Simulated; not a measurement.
# C₉H₂₀O₄: a spread of methods and bases

Aim: run C₉H₂₀O₄ under a spread of inputs, and see what each costs and gives.

The runs use an electronic-structure code, Gaussian basis; the settings change from run to run.

## 1. The molecule

The structure was relaxed beforehand with PBE0-D4 in a triple-zeta def2 set.

SMILES `CCOC(OCC)(OCC)OCC`, 33 atoms, charge 0, spin multiplicity 1.

Atoms are counted from 1 here; the program's logs count them from 0.

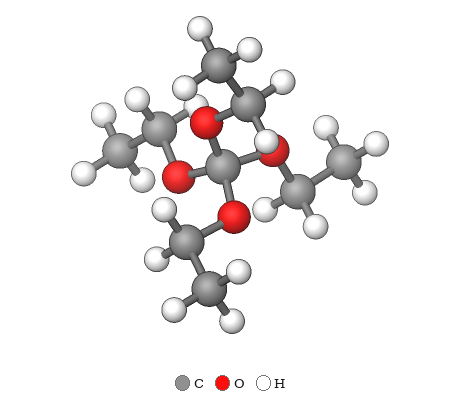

The geometry (carbon grey, oxygen red, hydrogen white).

Geometry (Å):

```xyz
33
C9H20O4
C    -3.0443   -1.8745   -0.6942
C    -2.1415   -0.6710   -0.7777
O    -0.8820   -1.0377   -0.2308
C    -0.0001    0.0000   -0.0001
O     0.1557    0.6921   -1.1852
C     0.9857    1.8444   -1.1258
C     1.2538    2.2884   -2.5404
O     1.1810   -0.5457    0.4636
C     1.7695   -1.5422   -0.3614
C     3.1583   -1.8059    0.1603
O    -0.4551    0.8912    0.9519
C    -0.6142    0.3691    2.2642
C    -1.3673    1.3917    3.0750
H    -3.1858   -2.1857    0.3429
H    -4.0222   -1.6399   -1.1204
H    -2.6211   -2.7145   -1.2489
H    -2.5543    0.1717   -0.2133
H    -2.0098   -0.3475   -1.8141
H     0.4814    2.6290   -0.5547
H     1.9176    1.5978   -0.6063
H     1.7707    1.5086   -3.1035
H     0.3199    2.5210   -3.0563
H     1.8778    3.1848   -2.5401
H     1.7976   -1.1897   -1.3978
H     1.1583   -2.4487   -0.3323
H     3.1238   -2.1455    1.1975
H     3.7705   -0.9027    0.1160
H     3.6427   -2.5806   -0.4383
H    -1.1615   -0.5782    2.2173
H     0.3688    0.1669    2.6988
H    -0.8220    2.3372    3.1077
H    -2.3541    1.5803    2.6470
H    -1.4980    1.0357    4.0993
```

## 2. PBE-QIDH/cc-pVTZ-DK

Options: finite nuclei.

File in.yaml:

```yaml
crystal:
  periodic: [false, false, false]
  atoms:
    - {symbol: C, position_ang: [-3.044257, -1.874514, -0.694221]}
    - {symbol: C, position_ang: [-2.141530, -0.671005, -0.777710]}
    - {symbol: O, position_ang: [-0.882002, -1.037715, -0.230751]}
    - {symbol: C, position_ang: [-0.000105, -0.000011, -0.000133]}
    - {symbol: O, position_ang: [0.155729, 0.692109, -1.185224]}
    - {symbol: C, position_ang: [0.985660, 1.844388, -1.125766]}
    - {symbol: C, position_ang: [1.253761, 2.288429, -2.540431]}
    - {symbol: O, position_ang: [1.181004, -0.545669, 0.463560]}
    - {symbol: C, position_ang: [1.769530, -1.542221, -0.361361]}
    - {symbol: C, position_ang: [3.158316, -1.805922, 0.160255]}
    - {symbol: O, position_ang: [-0.455130, 0.891243, 0.951914]}
    - {symbol: C, position_ang: [-0.614178, 0.369130, 2.264207]}
    - {symbol: C, position_ang: [-1.367287, 1.391732, 3.075040]}
    - {symbol: H, position_ang: [-3.185801, -2.185737, 0.342875]}
    - {symbol: H, position_ang: [-4.022159, -1.639908, -1.120423]}
    - {symbol: H, position_ang: [-2.621118, -2.714534, -1.248883]}
    - {symbol: H, position_ang: [-2.554252, 0.171738, -0.213270]}
    - {symbol: H, position_ang: [-2.009820, -0.347543, -1.814122]}
    - {symbol: H, position_ang: [0.481399, 2.629041, -0.554655]}
    - {symbol: H, position_ang: [1.917579, 1.597782, -0.606289]}
    - {symbol: H, position_ang: [1.770736, 1.508606, -3.103524]}
    - {symbol: H, position_ang: [0.319888, 2.521025, -3.056290]}
    - {symbol: H, position_ang: [1.877812, 3.184833, -2.540089]}
    - {symbol: H, position_ang: [1.797586, -1.189701, -1.397757]}
    - {symbol: H, position_ang: [1.158255, -2.448663, -0.332324]}
    - {symbol: H, position_ang: [3.123846, -2.145512, 1.197482]}
    - {symbol: H, position_ang: [3.770513, -0.902739, 0.116012]}
    - {symbol: H, position_ang: [3.642711, -2.580563, -0.438299]}
    - {symbol: H, position_ang: [-1.161465, -0.578205, 2.217337]}
    - {symbol: H, position_ang: [0.368840, 0.166885, 2.698834]}
    - {symbol: H, position_ang: [-0.822027, 2.337229, 3.107685]}
    - {symbol: H, position_ang: [-2.354052, 1.580324, 2.647023]}
    - {symbol: H, position_ang: [-1.497957, 1.035668, 4.099305]}
basis:
  gaussian: {orbitals: cc-pVTZ-DK, nuclear_model: gaussian}
hamiltonian: {xc: {name: PBE-QIDH}}
output: {forces: true}
```

On the command line:

```console
$ dft run in.yaml --threads 11 --pin off --events-out ev --progress --plain --max-ram 174080MiB --backend cuda --devices 0, --max-vram 75GiB
```

Standard output, shortened:

```text
Functional definition: PBE-QIDH
  name "PBE-QIDH"
  cite "Brémond, Sancho-García, Pérez-Jiménez & Adamo, J. Chem. Phys. 141, 031101 (2014) doi:10.1063/1.4890314"
  cite "Perdew, Burke & Ernzerhof, Phys. Rev. Lett. 77, 3865 (1996) doi:10.1103/PhysRevLett.77.3865"
[...]
3840 factors; integrals over basis functions are off by at most 1.1e-3 eV
[...]
mean field -17815.28438285 eV, -654.6996254363 hartree, gradient 9.5e-6 eV, S^2 0.000000; 0 other end points of the search recorded, 0 dependent functions left out
13 core orbitals not correlated: weight in the atoms' cores, before any rotation towards them, 1.000 or more for the frozen orbitals, at most 0.000 for the correlated occupied ones
reference -17815.28440262 eV, -654.6996261628 hartree; 40, 40 occupied and 617, 617 virtual orbitals, 3840 factors
second order -76.53720191 eV of doubles, -0.00000000 eV of singles
[...]
Total energy: -17840.79680326 eV, -655.6371895933 hartree
Relativity: scalar
Atom 0 at    -3.044257    -1.874514    -0.694221 Å, force    -0.026920    -0.087261     0.017421 eV/Å
Atom 1 at    -2.141530    -0.671005    -0.777710 Å, force     0.035085     0.163222    -0.040112 eV/Å
Atom 2 at    -0.882002    -1.037715    -0.230751 Å, force     0.040355     0.141297     0.004708 eV/Å
Atom 3 at    -0.000105    -0.000011    -0.000133 Å, force    -0.000009     0.000215     0.000155 eV/Å
[...]
Atom 17 at    -2.009820    -0.347543    -1.814122 Å, force    -0.013487    -0.070937     0.198870 eV/Å
Atom 18 at     0.481399     2.629041    -0.554655 Å, force     0.084255    -0.157086    -0.113993 eV/Å
Atom 19 at     1.917579     1.597782    -0.606289 Å, force    -0.173095     0.027322    -0.098825 eV/Å
Atom 20 at     1.770736     1.508606    -3.103524 Å, force    -0.095627     0.134858     0.110861 eV/Å
Atom 21 at     0.319888     2.521025    -3.056290 Å, force     0.162760    -0.047543     0.104037 eV/Å
Atom 22 at     1.877812     3.184833    -2.540089 Å, force    -0.107001    -0.153426     0.011604 eV/Å
Atom 23 at     1.797586    -1.189701    -1.397757 Å, force    -0.006292    -0.047395     0.195768 eV/Å
Atom 24 at     1.158255    -2.448663    -0.332324 Å, force     0.113449     0.178685     0.007754 eV/Å
Atom 25 at     3.123846    -2.145512     1.197482 Å, force    -0.006970     0.064923    -0.188306 eV/Å
Atom 26 at     3.770513    -0.902739     0.116012 Å, force    -0.120707    -0.158676     0.005245 eV/Å
Atom 27 at     3.642711    -2.580563    -0.438299 Å, force    -0.092342     0.131418     0.096240 eV/Å
Atom 28 at    -1.161465    -0.578205     2.217337 Å, force     0.093368     0.178245    -0.007667 eV/Å
Atom 29 at     0.368840     0.166885     2.698834 Å, force    -0.183934     0.049511    -0.092299 eV/Å
Atom 30 at    -0.822027     2.337229     3.107685 Å, force    -0.090604    -0.176650    -0.015364 eV/Å
Atom 31 at    -2.354052     1.580324     2.647023 Å, force     0.182464    -0.040480     0.069023 eV/Å
Atom 32 at    -1.497957     1.035668     4.099305 Å, force     0.028334     0.051484    -0.177834 eV/Å
Dipole moment:    -0.000019     0.000078    -0.000016 e Å
```

Wall time 12 s (1 × H100 with 11 threads of AMD EPYC 7R13, shared host); peak host memory 6.1 GiB.

Largest force 0.212 eV/Å, dipole 0.00 D.

## 3. PBE-QIDH/aug-cc-pVTZ

Set apart from the defaults: high accuracy.

in.yaml, as its differences from that of step 2:

```diff
@@ -37,4 +37,5 @@
 basis:
-  gaussian: {orbitals: cc-pVTZ-DK, nuclear_model: gaussian}
+  gaussian: {orbitals: aug-cc-pVTZ}
 hamiltonian: {xc: {name: PBE-QIDH}}
+accuracy: high
 output: {forces: true}
```

Same command.

Standard output, shortened:

```text
Functional definition: PBE-QIDH
  name "PBE-QIDH"
  cite "Brémond, Sancho-García, Pérez-Jiménez & Adamo, J. Chem. Phys. 141, 031101 (2014) doi:10.1063/1.4890314"
  cite "Perdew, Burke & Ernzerhof, Phys. Rev. Lett. 77, 3865 (1996) doi:10.1103/PhysRevLett.77.3865"
[...]
15958 factors; integrals over basis functions are off by at most 1.1e-7 eV
[...]
mean field -17806.17142958 eV, -654.3647305805 hartree, gradient 3.8e-8 eV, S^2 0.000000; 0 other end points of the search recorded, 0 dependent functions left out
13 core orbitals not correlated: weight in the atoms' cores, before any rotation towards them, 1.000 or more for the frozen orbitals, at most 0.000 for the correlated occupied ones
reference -17806.17143309 eV, -654.3647307095 hartree; 40, 40 occupied and 1005, 1005 virtual orbitals, 15958 factors
second order -77.91177409 eV of doubles, -0.00000000 eV of singles
[...]
Atom 23 at     1.797586    -1.189701    -1.397757 Å, force    -0.006598    -0.037644     0.182086 eV/Å
Atom 24 at     1.158255    -2.448663    -0.332324 Å, force     0.099750     0.168621     0.011019 eV/Å
Atom 25 at     3.123846    -2.145512     1.197482 Å, force    -0.007397     0.058579    -0.175766 eV/Å
Atom 26 at     3.770513    -0.902739     0.116012 Å, force    -0.113470    -0.146780     0.002855 eV/Å
Atom 27 at     3.642711    -2.580563    -0.438299 Å, force    -0.090408     0.122688     0.086863 eV/Å
Atom 28 at    -1.161465    -0.578205     2.217337 Å, force     0.083826     0.165429    -0.012865 eV/Å
Atom 29 at     0.368840     0.166885     2.698834 Å, force    -0.166781     0.047289    -0.091658 eV/Å
Atom 30 at    -0.822027     2.337229     3.107685 Å, force    -0.082759    -0.165202    -0.013114 eV/Å
Atom 31 at    -2.354052     1.580324     2.647023 Å, force     0.169528    -0.039983     0.063366 eV/Å
Atom 32 at    -1.497957     1.035668     4.099305 Å, force     0.028729     0.043676    -0.167500 eV/Å
Dipole moment:    -0.000018     0.000078    -0.000014 e Å
```

Wall time 88 s (1 × H100 with 11 threads of AMD EPYC 7R13, shared host); peak host memory 67 GiB.

Largest force 0.196 eV/Å, dipole 0.00 D.

## 4. SVWN5/x2c-TZVPPall

Set apart from the defaults: charge -1, multiplicity 2, coordinates scaled by 1.05, relativity set to none.

File in.yaml:

```yaml
crystal:
  periodic: [false, false, false]
  atoms:
    - {symbol: C, position_ang: [-3.196470, -1.968240, -0.728932]}
    - {symbol: C, position_ang: [-2.248606, -0.704556, -0.816595]}
    - {symbol: O, position_ang: [-0.926102, -1.089601, -0.242289]}
    - {symbol: C, position_ang: [-0.000111, -0.000012, -0.000139]}
    - {symbol: O, position_ang: [0.163515, 0.726715, -1.244485]}
    - {symbol: C, position_ang: [1.034943, 1.936607, -1.182055]}
    - {symbol: C, position_ang: [1.316449, 2.402851, -2.667453]}
    - {symbol: O, position_ang: [1.240054, -0.572952, 0.486738]}
    - {symbol: C, position_ang: [1.858007, -1.619332, -0.379429]}
    - {symbol: C, position_ang: [3.316232, -1.896218, 0.168268]}
    - {symbol: O, position_ang: [-0.477887, 0.935805, 0.999509]}
    - {symbol: C, position_ang: [-0.644886, 0.387586, 2.377418]}
    - {symbol: C, position_ang: [-1.435651, 1.461318, 3.228792]}
    - {symbol: H, position_ang: [-3.345091, -2.295024, 0.360019]}
    - {symbol: H, position_ang: [-4.223267, -1.721904, -1.176444]}
    - {symbol: H, position_ang: [-2.752174, -2.850261, -1.311327]}
    - {symbol: H, position_ang: [-2.681965, 0.180325, -0.223933]}
    - {symbol: H, position_ang: [-2.110311, -0.364920, -1.904828]}
    - {symbol: H, position_ang: [0.505469, 2.760493, -0.582387]}
    - {symbol: H, position_ang: [2.013458, 1.677671, -0.636604]}
    - {symbol: H, position_ang: [1.859272, 1.584036, -3.258700]}
    - {symbol: H, position_ang: [0.335883, 2.647076, -3.209104]}
    - {symbol: H, position_ang: [1.971703, 3.344075, -2.667093]}
    - {symbol: H, position_ang: [1.887465, -1.249186, -1.467645]}
    - {symbol: H, position_ang: [1.216168, -2.571096, -0.348941]}
    - {symbol: H, position_ang: [3.280038, -2.252787, 1.257356]}
    - {symbol: H, position_ang: [3.959038, -0.947876, 0.121813]}
    - {symbol: H, position_ang: [3.824847, -2.709591, -0.460214]}
    - {symbol: H, position_ang: [-1.219538, -0.607115, 2.328204]}
    - {symbol: H, position_ang: [0.387282, 0.175229, 2.833776]}
    - {symbol: H, position_ang: [-0.863128, 2.454090, 3.263069]}
    - {symbol: H, position_ang: [-2.471755, 1.659340, 2.779374]}
    - {symbol: H, position_ang: [-1.572855, 1.087451, 4.304271]}
basis:
  gaussian: {orbitals: x2c-TZVPPall}
total_charge: -1
magnetization: {spin_polarized: true, initial_magnetization: 1}
hamiltonian: {xc: {name: SVWN5}, pseudopotentials: {relativity: none}}
```

The command is unchanged.

Standard output, shortened:

```text
Functional definition: SVWN5
  name "SVWN5"
  cite "Dirac, Proc. Camb. Phil. Soc. 26, 376 (1930) doi:10.1017/S0305004100016108"
  cite "Slater, Phys. Rev. 81, 385 (1951) doi:10.1103/PhysRev.81.385"
  cite "Vosko, Wilk & Nusair, Can. J. Phys. 58, 1200 (1980) doi:10.1139/p80-159"
[...]
3404 factors; their error is unknown
[...]
mean field -17703.17441358 eV, -650.5796600566 hartree, gradient 7.1e-5 eV, S^2 0.750279; 6 other end points of the search recorded, 0 dependent functions left out
reference -17703.17448157 eV, -650.5796625549 hartree; 54, 53 occupied and 629, 630 virtual orbitals, 3404 factors
WARN: the results are in doubt because the basis set is contracted for relativity, which is off
Total energy: -17703.17448157 eV, -650.5796625549 hartree
In doubt: the basis set is contracted for relativity, which is off
```

Run time: 8.5 s. Hardware: 1 × H100 with 11 threads of AMD EPYC 7R13, shared host.

⟨S²⟩ 0.750. The log holds a warning on this run.

## 5. B3LYP5/6-31G*

This run has coordinates scaled by 0.92, high accuracy.

File in.yaml:

```yaml
crystal:
  periodic: [false, false, false]
  atoms:
    - {symbol: C, position_ang: [-2.800717, -1.724553, -0.638683]}
    - {symbol: C, position_ang: [-1.970207, -0.617325, -0.715493]}
    - {symbol: O, position_ang: [-0.811441, -0.954698, -0.212291]}
    - {symbol: C, position_ang: [-0.000097, -0.000010, -0.000122]}
    - {symbol: O, position_ang: [0.143270, 0.636740, -1.090406]}
    - {symbol: C, position_ang: [0.906807, 1.696837, -1.035705]}
    - {symbol: C, position_ang: [1.153460, 2.105355, -2.337197]}
    - {symbol: O, position_ang: [1.086523, -0.502015, 0.426476]}
    - {symbol: C, position_ang: [1.627968, -1.418844, -0.332452]}
    - {symbol: C, position_ang: [2.905651, -1.661448, 0.147435]}
    - {symbol: O, position_ang: [-0.418720, 0.819944, 0.875760]}
    - {symbol: C, position_ang: [-0.565043, 0.339599, 2.083071]}
    - {symbol: C, position_ang: [-1.257904, 1.280393, 2.829036]}
    - {symbol: H, position_ang: [-2.930937, -2.010878, 0.315445]}
    - {symbol: H, position_ang: [-3.700386, -1.508716, -1.030789]}
    - {symbol: H, position_ang: [-2.411429, -2.497372, -1.148972]}
    - {symbol: H, position_ang: [-2.349912, 0.157999, -0.196208]}
    - {symbol: H, position_ang: [-1.849034, -0.319740, -1.668992]}
    - {symbol: H, position_ang: [0.442887, 2.418718, -0.510282]}
    - {symbol: H, position_ang: [1.764172, 1.469959, -0.557786]}
    - {symbol: H, position_ang: [1.629077, 1.387917, -2.855242]}
    - {symbol: H, position_ang: [0.294297, 2.319343, -2.811787]}
    - {symbol: H, position_ang: [1.727587, 2.930046, -2.336882]}
    - {symbol: H, position_ang: [1.653779, -1.094525, -1.285936]}
    - {symbol: H, position_ang: [1.065594, -2.252770, -0.305738]}
    - {symbol: H, position_ang: [2.873938, -1.973871, 1.101684]}
    - {symbol: H, position_ang: [3.468872, -0.830520, 0.106731]}
    - {symbol: H, position_ang: [3.351295, -2.374118, -0.403235]}
    - {symbol: H, position_ang: [-1.068548, -0.531949, 2.039950]}
    - {symbol: H, position_ang: [0.339333, 0.153534, 2.482928]}
    - {symbol: H, position_ang: [-0.756265, 2.150251, 2.859070]}
    - {symbol: H, position_ang: [-2.165728, 1.453898, 2.435261]}
    - {symbol: H, position_ang: [-1.378121, 0.952815, 3.771361]}
basis:
  gaussian: {orbitals: "6-31G*"}
hamiltonian: {xc: {name: B3LYP5}}
accuracy: high
output: {forces: true}
```

On the command line:

```console
$ dft run in.yaml --threads 11 --pin off --events-out ev --progress --plain --max-ram 174080MiB --backend cpu
```

Standard output, shortened:

```text
Functional definition: B3LYP5
  name "B3LYP5"
  cite "Stephens, Devlin, Chabalowski & Frisch, J. Phys. Chem. 98, 11623 (1994) doi:10.1021/j100096a001"
  cite "Becke, Phys. Rev. A 38, 3098 (1988) doi:10.1103/PhysRevA.38.3098"
  cite "Lee, Yang & Parr, Phys. Rev. B 37, 785 (1988) doi:10.1103/PhysRevB.37.785"
  cite "Vosko, Wilk & Nusair, Can. J. Phys. 58, 1200 (1980) doi:10.1139/p80-159"
[...]
5862 factors; integrals over basis functions are off by at most 7.2e-8 eV
[...]
mean field -17828.81238371 eV, -655.1967702983 hartree, gradient 9.0e-8 eV, S^2 0.000000; 0 other end points of the search recorded, 0 dependent functions left out
[...]
reference -17828.81244039 eV, -655.1967723812 hartree; 53, 53 occupied and 182, 182 virtual orbitals, 5862 factors
Total energy: -17828.81244039 eV, -655.1967723812 hartree
[...]
Atom 23 at     1.653779    -1.094525    -1.285936 Å, force     0.129497     1.032745    -3.921248 eV/Å
Atom 24 at     1.065594    -2.252770    -0.305738 Å, force    -2.172622    -3.473530    -0.126169 eV/Å
Atom 25 at     2.873938    -1.973871     1.101684 Å, force    -0.005044    -1.254659     3.833504 eV/Å
Atom 26 at     3.468872    -0.830520     0.106731 Å, force     2.359816     3.269317    -0.103865 eV/Å
Atom 27 at     3.351295    -2.374118    -0.403235 Å, force     1.976493    -2.852212    -2.086759 eV/Å
Atom 28 at    -1.068548    -0.531949     2.039950 Å, force    -1.921117    -3.572596     0.084499 eV/Å
Atom 29 at     0.339333     0.153534     2.482928 Å, force     3.561429    -0.927879     1.805199 eV/Å
Atom 30 at    -0.756265     2.150251     2.859070 Å, force     1.921197     3.542253     0.182733 eV/Å
Atom 31 at    -2.165728     1.453898     2.435261 Å, force    -3.664600     0.790509    -1.488612 eV/Å
Atom 32 at    -1.378121     0.952815     3.771361 Å, force    -0.591913    -1.128259     3.843463 eV/Å
Dipole moment:    -0.000019     0.000061    -0.000020 e Å
```

Wall time 15 s (11 threads of AMD EPYC 7R13, shared host); peak memory 2.5 GiB.

Largest force 6.705 eV/Å, dipole 0.00 D.

## 6. CAM-B3LYP/cc-pVTZ-DK

Set apart from the defaults: charge -1, multiplicity 2, restricted open-shell orbitals, D3(BJ) dispersion.

File in.yaml:

```yaml
crystal:
  periodic: [false, false, false]
  atoms:
    - {symbol: C, position_ang: [-3.044257, -1.874514, -0.694221]}
    - {symbol: C, position_ang: [-2.141530, -0.671005, -0.777710]}
    - {symbol: O, position_ang: [-0.882002, -1.037715, -0.230751]}
    - {symbol: C, position_ang: [-0.000105, -0.000011, -0.000133]}
    - {symbol: O, position_ang: [0.155729, 0.692109, -1.185224]}
    - {symbol: C, position_ang: [0.985660, 1.844388, -1.125766]}
    - {symbol: C, position_ang: [1.253761, 2.288429, -2.540431]}
    - {symbol: O, position_ang: [1.181004, -0.545669, 0.463560]}
    - {symbol: C, position_ang: [1.769530, -1.542221, -0.361361]}
    - {symbol: C, position_ang: [3.158316, -1.805922, 0.160255]}
    - {symbol: O, position_ang: [-0.455130, 0.891243, 0.951914]}
    - {symbol: C, position_ang: [-0.614178, 0.369130, 2.264207]}
    - {symbol: C, position_ang: [-1.367287, 1.391732, 3.075040]}
    - {symbol: H, position_ang: [-3.185801, -2.185737, 0.342875]}
    - {symbol: H, position_ang: [-4.022159, -1.639908, -1.120423]}
    - {symbol: H, position_ang: [-2.621118, -2.714534, -1.248883]}
    - {symbol: H, position_ang: [-2.554252, 0.171738, -0.213270]}
    - {symbol: H, position_ang: [-2.009820, -0.347543, -1.814122]}
    - {symbol: H, position_ang: [0.481399, 2.629041, -0.554655]}
    - {symbol: H, position_ang: [1.917579, 1.597782, -0.606289]}
    - {symbol: H, position_ang: [1.770736, 1.508606, -3.103524]}
    - {symbol: H, position_ang: [0.319888, 2.521025, -3.056290]}
    - {symbol: H, position_ang: [1.877812, 3.184833, -2.540089]}
    - {symbol: H, position_ang: [1.797586, -1.189701, -1.397757]}
    - {symbol: H, position_ang: [1.158255, -2.448663, -0.332324]}
    - {symbol: H, position_ang: [3.123846, -2.145512, 1.197482]}
    - {symbol: H, position_ang: [3.770513, -0.902739, 0.116012]}
    - {symbol: H, position_ang: [3.642711, -2.580563, -0.438299]}
    - {symbol: H, position_ang: [-1.161465, -0.578205, 2.217337]}
    - {symbol: H, position_ang: [0.368840, 0.166885, 2.698834]}
    - {symbol: H, position_ang: [-0.822027, 2.337229, 3.107685]}
    - {symbol: H, position_ang: [-2.354052, 1.580324, 2.647023]}
    - {symbol: H, position_ang: [-1.497957, 1.035668, 4.099305]}
basis:
  gaussian: {orbitals: cc-pVTZ-DK}
total_charge: -1
magnetization: {spin_polarized: false, initial_magnetization: 1}
hamiltonian: {xc: {name: CAM-B3LYP}, dispersion: d3bj}
```

On the command line:

```console
$ dft run in.yaml --threads 11 --pin off --events-out ev --progress --plain --max-ram 174080MiB --backend cuda --devices 0, --max-vram 75GiB
```

Standard output, shortened:

```text
Functional definition: CAM-B3LYP
  name "CAM-B3LYP"
  cite "Yanai, Tew & Handy, Chem. Phys. Lett. 393, 51 (2004) doi:10.1016/j.cplett.2004.06.011"
  cite "Iikura, Tsuneda, Yanai & Hirao, J. Chem. Phys. 115, 3540 (2001) doi:10.1063/1.1383587"
  cite "Becke, Phys. Rev. A 38, 3098 (1988) doi:10.1103/PhysRevA.38.3098"
  cite "Lee, Yang & Parr, Phys. Rev. B 37, 785 (1988) doi:10.1103/PhysRevB.37.785"
  cite "Vosko, Wilk & Nusair, Can. J. Phys. 58, 1200 (1980) doi:10.1139/p80-159"
[...]
  # Exact exchange under (alpha + beta erf(omega r))/r, Becke's under what is left of 1/r.
[...]
3353 factors; their error is unknown
877 factors; integrals over basis functions are off by at most 8.6e-6 eV
[...]
mean field -17853.23591416 eV, -656.0943184874 hartree, gradient 1.3e-5 eV, S^2 0.750000; 6 other end points of the search recorded, 0 dependent functions left out
reference -17853.23613642 eV, -656.0943266555 hartree; 54, 53 occupied and 616, 617 virtual orbitals, 3353 factors
Total energy: -17853.84247759 eV, -656.1166092825 hartree
Relativity: scalar
```

Wall time 12 s (1 × H100 with 11 threads of AMD EPYC 7R13, shared host).

(Continued in part 2 of 2.)
